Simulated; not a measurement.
## Geometry relaxation, with input and output: GaAs (part 1 of 3)

The run: geometry relaxation of GaAs (P1, 32 atoms in the cell). Method and program: DFT PBEsol, scalar-relativistic, plane waves, PAW, no spin polarisation.

The structure derives from a Materials Project entry. It belongs to a series of runs on one base structure; here: the perfect supercell shaken and relaxed.

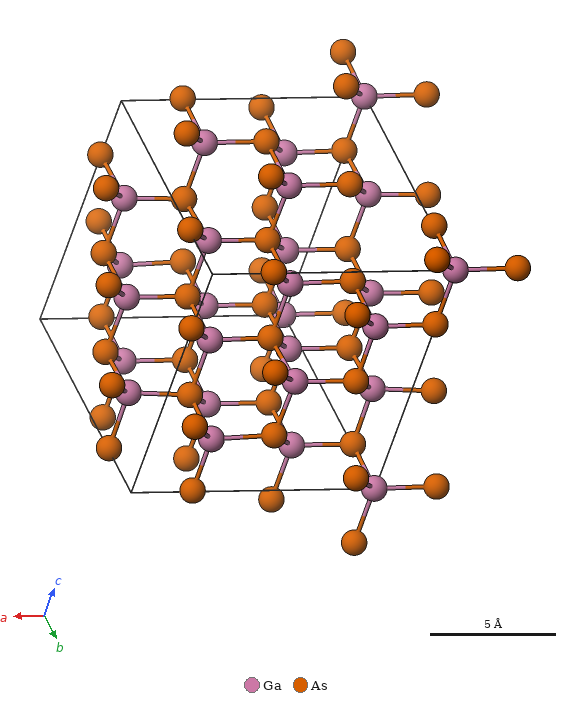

Fig. 1: The input geometry (ball-and-stick view of the cell of the calculation, seen at an oblique angle; bonded neighbours outside the cell are drawn too). An atom can appear more than once, as a periodic image.

Input file
```yaml
crystal:
  lattice:
    - [5.6578590329, 5.6578590329, -5.6578590329]
    - [-5.6578590329, -5.6578590329, -5.6578590329]
    - [-5.6578590329, 5.6578590329, 5.6578590329]
  atoms:
    - { symbol: Ga, position: [0.2530369596, 0.505356436, 0.2516905192] }
    - { symbol: Ga, position: [0.4972523796, 0.2466277515, 0.2483286528] }
    - { symbol: Ga, position: [0.753985362, 0.0039144227, 0.2449023234] }
    - { symbol: Ga, position: [0.7495096626, 0.504573953, 0.7564761031] }
    - { symbol: Ga, position: [-0.0049953778, 0.496212729, 0.4949784411] }
    - { symbol: Ga, position: [0.2460999853, 0.2415881821, 0.4926590689] }
    - { symbol: Ga, position: [0.4897967355, -0.0072613888, 0.4947643762] }
    - { symbol: Ga, position: [0.7549613619, 0.7595816492, 0.5035316669] }
    - { symbol: Ga, position: [0.9988317475, 0.7417713832, 0.2526253675] }
    - { symbol: Ga, position: [0.5026512159, 0.5057159656, 0.0038327766] }
    - { symbol: Ga, position: [0.7482829125, 0.24384302, -0.0031047101] }
    - { symbol: Ga, position: [-0.0046747293, 0.2451438915, 0.7482134134] }
    - { symbol: Ga, position: [0.2469999709, 0.999910165, 0.7467489661] }
    - { symbol: Ga, position: [0.5024039569, 0.7467037228, 0.7475074825] }
    - { symbol: Ga, position: [0.0060774284, 0.0032930111, 0.0040783568] }
    - { symbol: Ga, position: [0.2501196167, 0.7495369267, 0.0052192687] }
    - { symbol: As, position: [0.2500140962, 0.500405026, 0.001963916] }
    - { symbol: As, position: [0.4962590586, 0.2447481326, -0.0012100971] }
    - { symbol: As, position: [0.7498340802, -8.855e-05, 0.0055292296] }
    - { symbol: As, position: [0.7481613889, 0.5015087896, 0.4975203933] }
    - { symbol: As, position: [-0.0028998867, 0.4944947137, 0.2429761221] }
    - { symbol: As, position: [0.2556798572, 0.2507843573, 0.2518747226] }
    - { symbol: As, position: [0.4982363484, -0.0005032055, 0.2536428633] }
    - { symbol: As, position: [0.7516379618, 0.7572047913, 0.2502813414] }
    - { symbol: As, position: [-0.0045481113, 0.7442170166, 0.0008132497] }
    - { symbol: As, position: [0.5025957087, 0.4986538009, 0.7490773553] }
    - { symbol: As, position: [0.7529006335, 0.2534746996, 0.7470989509] }
    - { symbol: As, position: [0.0032352734, 0.2565939802, 0.5063478327] }
    - { symbol: As, position: [0.2495006354, 0.0091703007, 0.5044227401] }
    - { symbol: As, position: [0.5039893864, 0.7522758482, 0.5030905242] }
    - { symbol: As, position: [0.00338015, 5.4774e-05, 0.7529594506] }
    - { symbol: As, position: [0.2514071463, 0.7514440346, 0.7579645084] }
basis:
  ecutwfc: 420
  xc_grid: 2
kpoints:
  mp_grid: { grid: [2, 2, 2], shift: [0.5, 0.5, 0.5] }
hamiltonian:
  xc: pbesol
scf:
  occupations: { method: gaussian, width: 0.02 }
output:
  forces: true
  stress: false
  eigenvalues: true
relax:
  adjacent_minimum: "off"
  f_tol: 0.03
  max_steps: 25
```

Command:
```bash
dft run input.yaml --threads 8 --pin off --max-ram 16384MiB --backend cpu --events-out ev --progress --plain --runs-dir out
```

Log
```
Engine: dft, aarch64-unknown-linux-gnu
Pseudopotentials: kind: paw
Pseudopotential: Ga, paw, valence charge 13, recommended cutoff 420 eV (normal), Ga.paw
Pseudopotential: As, paw, valence charge 15, recommended cutoff 420 eV (normal), As.paw
Functional definition: PBEsol
  exchange = pbesol_x
  correlation = pbesol_c
Crystal: 32 atoms, lattice volume = 724.463 Å³
Basis set: ecut = 420 eV, 14171 PW (Γ), exchange–correlation on 144×144×144 points (8 copies of the dense FFT grid, shifted against one another)
Bands: 269, of which v1, the nominal top of the filled ones, is band 224 counted from 1 (223 counted from 0)
Symmetry: 1 space group operations
Space group: P1 (ITA 1), of the structure as read, at distance tolerance 9.0e-5 Å
k-points: 4 of 8 (time reversal used)
Non-local potential: Ga, projectors of the file, l = 0: 2, l = 1: 2, l = 2: 3, l = 3: 1
Non-local potential: As, projectors of the file, l = 0: 2, l = 1: 2, l = 2: 3, l = 3: 1
PAW form: soft (Blöchl's): semilocal exchange-correlation on the pseudo side does not see the compensation charge
PAW frozen core: Ga, regenerated for the run's functional, and the local potential with it (the file was generated under x = pbe(κ = 0.804, μ = 0.2195149727645171), c = pbe(β = 0.06672455060314922))
PAW frozen core: As, regenerated for the run's functional, and the local potential with it (the file was generated under x = pbe(κ = 0.804, μ = 0.2195149727645171), c = pbe(β = 0.06672455060314922))
PAW one-centre angular grid: Ga, 590 points (default); XC on 64 Gauss nodes
PAW one-centre angular grid: As, 590 points (default); XC on 64 Gauss nodes
Initial density: superposition of atomic densities (neutral atoms: chi_scale 0, normalization atom), corrected by the library's trained network
Initial wavefunctions: pseudopotential atomic-orbital guess
Functional: x = pbesol(κ = 0.804, μ = 0.12345679012345678), c = pbesol(β = 0.046)
SCF iter   1: F=—  HF=-136909.260729 eV  |F-HF|=—  |Δ(HF+E_count)|=         —  Δρ=3.29e-3  dr2=1.21e-1  ethr=1.77e-3  ⟨swp⟩=6.0  Hψ=3614  notcnv=0  defer=3
preconditioner: auto → Resta (q_TF=auto, 2.518 Å⁻¹)  ε∞=3.7  [insulator: Δε(μ)=1.857 eV  Ē_g=14.366 eV  σ=0.020 eV  W_gap=1.00  n_scr=200 (ndim 8)  ℏωp=23.4 eV  f_vac=0.089  D(μ)=0.00/eV (n_scr^D=0)  ε∞_Penn≈3.7]
SCF iter   2: F=—  HF=-136909.209794 eV  |F-HF|=—  |Δ(HF+E_count)|=   5.09e-2  Δρ=1.63e-3  dr2=2.98e-2  ethr=2.71e-5  ⟨swp⟩=2.2  Hψ=1672  notcnv=0  defer=149
SCF iter   3: F=—  HF=-136909.206121 eV  |F-HF|=—  |Δ(HF+E_count)|=   3.67e-3  Δρ=5.30e-4  dr2=3.65e-3  ethr=6.66e-6  ⟨swp⟩=2.0  Hψ=1203  notcnv=0  defer=149
SCF iter   4: F=—  HF=-136909.206540 eV  |F-HF|=—  |Δ(HF+E_count)|=   4.18e-4  Δρ=2.00e-4  dr2=5.11e-4  ethr=8.15e-7  ⟨swp⟩=2.0  Hψ=1702  notcnv=0  defer=149
SCF iter   5: F=—  HF=-136909.206653 eV  |F-HF|=—  |Δ(HF+E_count)|=   1.13e-4  Δρ=1.24e-4  dr2=8.37e-5  ethr=1.14e-7  ⟨swp⟩=2.0  Hψ=1503  notcnv=0  defer=149
SCF iter   6: F=-136909.206719 eV  HF=-136909.206713 eV  |F-HF|=6.25e-6  |Δ(HF+E_count)|=   6.02e-5  Δρ=2.74e-5  dr2=3.88e-6  ethr=5.02e-9  ⟨swp⟩=8.5  Hψ=5036  notcnv=0
SCF 1 converged in 6 iterations: F = -136909.206719 eV  dr2 = 3.88e-6
  greatest PAW one-centre occupation: 0.999 electrons in one spin orbital (limit 2), on the As atom at site 18 (counted from 0), in its partial waves of l = 2
relax step   1: F+E_penalty+E_count = -136909.20671915 eV  Δ(F+E_penalty+E_count) = +0.000e0 eV  max|allowed force component| = 1.093e0 eV/Å  Δτ_max = 0.0000 Å  (6 SCF iters, dr2 threshold 2.25e-5 eV, accepted)
Initial density: handed on by an earlier stage of this run
Initial wavefunctions: those handed on with the density
iter 1 solved again at ethr=2.25e-5 eV; its pass at ethr=3.10e-3 eV (dr2=1.01e-1 eV) is discarded
SCF iter   1: F=—  HF=-136909.701717 eV  |F-HF|=—  |Δ(HF+E_count)|=         —  Δρ=5.67e-3  dr2=1.01e-1  ethr=2.25e-5  ⟨swp⟩=1.2  Hψ=3080  notcnv=0  defer=149
preconditioner: auto → Resta (q_TF=auto, 2.518 Å⁻¹)  ε∞=3.6  [insulator: Δε(μ)=2.014 eV  Ē_g=14.399 eV  σ=0.020 eV  W_gap=1.00  n_scr=200 (ndim 8)  ℏωp=23.4 eV  f_vac=0.073  D(μ)=0.00/eV (n_scr^D=0)  ε∞_Penn≈3.6]
SCF iter   2: F=—  HF=-136909.682436 eV  |F-HF|=—  |Δ(HF+E_count)|=   1.93e-2  Δρ=2.89e-3  dr2=2.55e-2  ethr=2.25e-5  ⟨swp⟩=2.0  Hψ=1039  notcnv=0  defer=149
SCF iter   3: F=—  HF=-136909.679132 eV  |F-HF|=—  |Δ(HF+E_count)|=   3.30e-3  Δρ=3.41e-4  dr2=7.92e-4  ethr=5.68e-6  ⟨swp⟩=2.0  Hψ=1838  notcnv=0  defer=149
SCF iter   4: F=—  HF=-136909.679099 eV  |F-HF|=—  |Δ(HF+E_count)|=   3.33e-5  Δρ=1.68e-4  dr2=1.76e-4  ethr=1.77e-7  ⟨swp⟩=2.0  Hψ=1823  notcnv=0  defer=149
SCF iter   5: F=—  HF=-136909.678993 eV  |F-HF|=—  |Δ(HF+E_count)|=   1.06e-4  Δρ=4.62e-5  dr2=2.30e-5  ethr=3.92e-8  ⟨swp⟩=2.0  Hψ=1823  notcnv=0  defer=149
SCF iter   6: F=-136909.678995 eV  HF=-136909.678995 eV  |F-HF|=2.97e-7  |Δ(HF+E_count)|=   2.19e-6  Δρ=1.83e-5  dr2=3.24e-6  ethr=5.14e-9  ⟨swp⟩=9.8  Hψ=4265  notcnv=0
SCF 2 converged in 6 iterations: F = -136909.678995 eV  dr2 = 3.24e-6
  greatest PAW one-centre occupation: 0.999 electrons in one spin orbital (limit 2), on the As atom at site 27 (counted from 0), in its partial waves of l = 2
relax step   2: F+E_penalty+E_count = -136909.67899543 eV  Δ(F+E_penalty+E_count) = -4.723e-1 eV  max|allowed force component| = 2.886e-1 eV/Å  Δτ_max = 0.1002 Å  (6 SCF iters, dr2 threshold 7.47e-5 eV, accepted)
SCF iter   1: F=—  HF=-136909.722815 eV  |F-HF|=—  |Δ(HF+E_count)|=         —  Δρ=2.76e-3  dr2=2.12e-2  ethr=3.96e-5  ⟨swp⟩=5.5  Hψ=2251  notcnv=0  defer=149
preconditioner: auto → Resta (q_TF=auto, 2.518 Å⁻¹)  ε∞=3.6  [insulator: Δε(μ)=2.035 eV  Ē_g=14.402 eV  σ=0.020 eV  W_gap=1.00  n_scr=200 (ndim 8)  ℏωp=23.4 eV  f_vac=0.072  D(μ)=0.00/eV (n_scr^D=0)  ε∞_Penn≈3.6]
SCF iter   2: F=—  HF=-136909.718529 eV  |F-HF|=—  |Δ(HF+E_count)|=   4.29e-3  Δρ=1.35e-3  dr2=4.30e-3  ethr=4.74e-6  ⟨swp⟩=2.2  Hψ=1543  notcnv=0  defer=149
SCF iter   3: F=—  HF=-136909.718102 eV  |F-HF|=—  |Δ(HF+E_count)|=   4.26e-4  Δρ=1.70e-4  dr2=1.44e-4  ethr=9.61e-7  ⟨swp⟩=2.0  Hψ=1530  notcnv=0  defer=149
SCF iter   4: F=—  HF=-136909.718139 eV  |F-HF|=—  |Δ(HF+E_count)|=   3.69e-5  Δρ=7.20e-5  dr2=3.06e-5  ethr=3.20e-8  ⟨swp⟩=2.0  Hψ=1823  notcnv=0  defer=149
SCF iter   5: F=-136909.718117 eV  HF=-136909.718119 eV  |F-HF|=2.45e-6  |Δ(HF+E_count)|=   2.03e-5  Δρ=2.17e-5  dr2=2.58e-6  ethr=1.16e-9  ⟨swp⟩=9.0  Hψ=5473  notcnv=0
SCF 3 converged in 5 iterations: F = -136909.718117 eV  dr2 = 2.58e-6
relax step   3: F+E_penalty+E_count = -136909.71811672 eV  Δ(F+E_penalty+E_count) = -3.912e-2 eV  max|allowed force component| = 4.628e-3 eV/Å  Δτ_max = 0.0532 Å  (5 SCF iters, dr2 threshold 5.21e-6 eV, accepted)
iter 1 solved again at ethr=5.77e-10 eV; its pass at ethr=3.10e-3 eV (dr2=2.58e-6 eV) is discarded
SCF iter   1: F=—  HF=-136909.718114 eV  |F-HF|=—  |Δ(HF+E_count)|=         —  Δρ=2.17e-5  dr2=2.58e-6  ethr=5.77e-10  ⟨swp⟩=1.0  Hψ=2512  notcnv=0
preconditioner: auto → Resta (q_TF=auto, 2.518 Å⁻¹)  ε∞=3.6  [insulator: Δε(μ)=2.035 eV  Ē_g=14.392 eV  σ=0.020 eV  W_gap=1.00  n_scr=200 (ndim 8)  ℏωp=23.4 eV  f_vac=0.072  D(μ)=0.00/eV (n_scr^D=0)  ε∞_Penn≈3.6]
SCF iter   2: F=—  HF=-136909.718118 eV  |F-HF|=—  |Δ(HF+E_count)|=   4.57e-6  Δρ=1.09e-5  dr2=7.87e-7  ethr=5.77e-10  ⟨swp⟩=2.0  Hψ=1503  notcnv=0
SCF iter   3: F=—  HF=-136909.718119 eV  |F-HF|=—  |Δ(HF+E_count)|=   1.06e-7  Δρ=6.46e-6  dr2=3.17e-7  ethr=1.76e-10  ⟨swp⟩=2.0  Hψ=1247  notcnv=0
SCF iter   4: F=-136909.718119 eV  HF=-136909.718119 eV  |F-HF|=5.44e-9  |Δ(HF+E_count)|=   1.86e-7  Δρ=1.15e-6  dr2=9.77e-9  ethr=2.23e-11  ⟨swp⟩=3.8  Hψ=3891  notcnv=0
SCF 4 converged in 4 iterations: F = -136909.718119 eV  dr2 = 9.77e-9
relax step   4: F+E_penalty+E_count = -136909.71811874 eV  Δ(F+E_penalty+E_count) = -2.019e-6 eV  max|allowed force component| = 4.686e-3 eV/Å  Δτ_max = 0.0000 Å  (4 SCF iters, accepted)
```

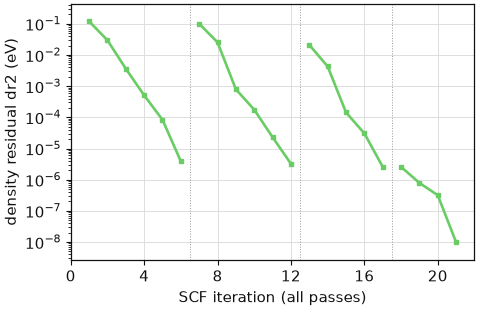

Fig. 2: Convergence of the self-consistent field: density residual dr2 against the SCF iteration. The dotted lines part the SCF passes of the relaxation: geometry steps, rejected trials and re-solves on a re-selected basis. The passes take 6, 6, 5 and 4 iterations.

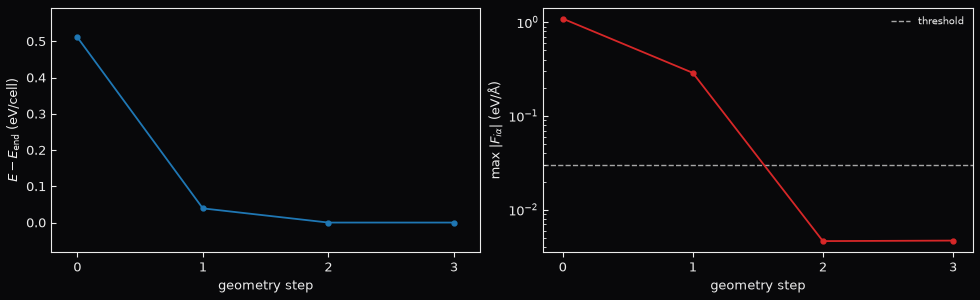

Fig. 3: Progress of the relaxation, step by step (the first geometry is step 0 here and step 1 in the log).

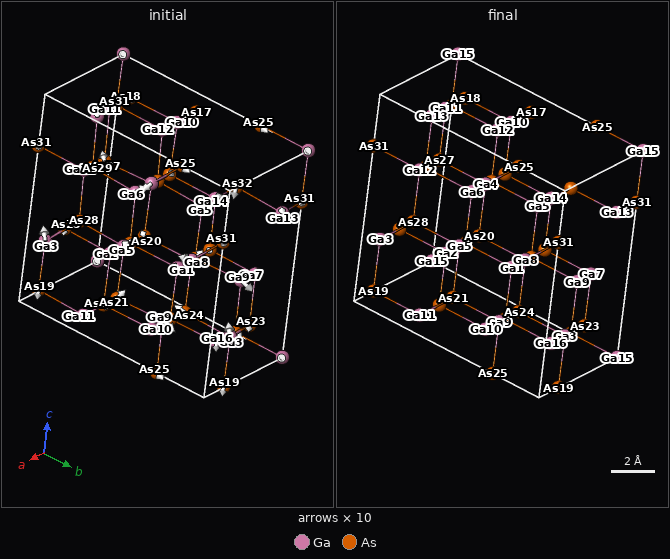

Fig. 4: Before (left) and after (right) the relaxation, at one scale (ball-and-stick view of the cell of the calculation, seen slightly off an axis). The white arrows give the displacements, magnified 10 times. The energy falls by 0.511 eV per cell of the calculation in 3 geometry steps. Largest force component: 1.1 eV/Å at the start, 0.0047 eV/Å at the end. The atom that moves furthest is As29 (0.089 Å). By element the largest moves are As 0.089 Å, Ga 0.086 Å. The cell doesn't change. Distances before and after: Ga3–As19 2.319 → 2.450 Å, Ga6–As29 2.329 → 2.450 Å, Ga7–As27 2.537 → 2.450 Å, Ga5–As32 2.531 → 2.450 Å. Among the angles that change: Ga7–As29–Ga9 104.7° → 109.5°, Ga3–As28–Ga6 104.7° → 109.4°, As29–Ga7–As30 114.1° → 109.4°. The space group (tolerance 0.01 Å) goes from P1 (No. 1) to F-43m (No. 216). (Atoms are counted from 1 in the order of the input.)

```
SCF converged after 4 iterations
Free energy (F): -136909.718119 eV
Harris-Foulkes:  -136909.718119 eV  (|F-HF|=5.44e-9)
Internal energy: -136909.718119 eV  (E = F + TS)
E sigma→0 (E₀):  -136909.718119 eV
Fermi energy:    8.378780 eV
--- Per-component energies (eV) ---
  E_band       = -5070.057827
  E_kinetic    = 3510.117037
  E_local      = -62754.334123  (includes V_loc(G=0)·N_el)
  E_nonlocal   = -3876.645290
  E_hartree    = 31569.406990
  E_xc         = -2355.745248
  E_vxc        = -2198.728398  (∫ρ·V_xc dr)
  E_paw        = -59883.869024  (= ΣΔE_a)
  E_vpaw       = -2889.278178  (= ΣTr[D̂ρ^β])
  E_aug_tail   = -0.002199  (compensation charges beyond the density's cutoff)
  E_ewald      = -43147.916766
  E_core_change = 29.270504  (= ΣΔE_core)
  E_smearing   = -0.000000  (= −TS)
  E_closure    = -0.000000  (closes the sum)
  Σ components = -136909.718119   (vs F -136909.718119, Δ=0.00e0)
```

A run of the PBEsol relaxation behind this (32 atoms in its input) took 79 s of wall time on 8 threads of Arm Neoverse V2, with a peak memory of 3.7 GiB. The host was shared, and the program was a development build.
